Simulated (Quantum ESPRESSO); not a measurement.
# W₂C: electron bands

W₂C in the trigonal space group P3̄m1; a = 3.070 Å and c = 4.678 Å. The plot shows bands computed with PBE in Quantum ESPRESSO (a plane-wave cutoff of 544 eV and 12 × 12 × 8 k-points). Dots are the computed points. Zero is the Fermi level.

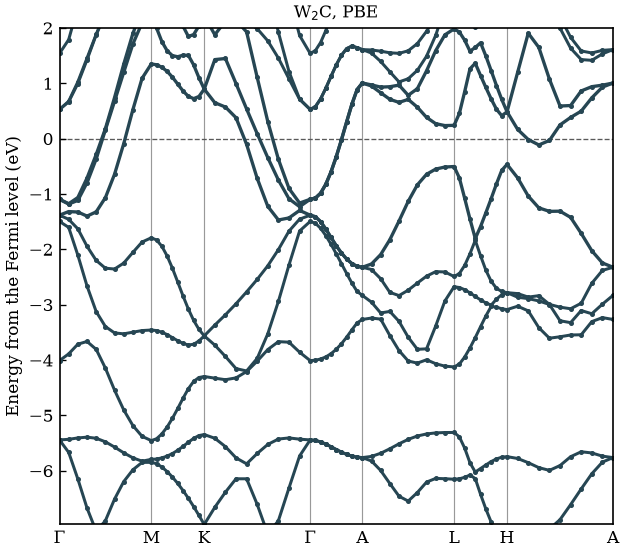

There is no gap: three bands pass through the Fermi level on the path. The lowest of them runs from −2.32 eV at A to 1.35 eV at M. Another, higher up, runs from −1.23 eV between Γ and K (about 10 % of the way from Γ) to 2.21 eV at M. The run leaves out spin–orbit coupling, which for W splits and shifts bands noticeably.

Measured cost of this study's runs, whether or not they are used above (Quantum ESPRESSO's pw.x, PBE, W2C, 3 atoms, cutoff 544.2 eV), all on 2 MPI ranks of Arm Neoverse V1, shared host:

| run | k-mesh | wall time |
| --- | --- | --- |
| SCF | 12×12×8 | 30 s |
| bands at fixed density | – | 17 s |

Each time is that of one step. Some steps read the files of earlier runs, which need not all be listed here.

[This study's Quantum ESPRESSO runs used version 7.5.]
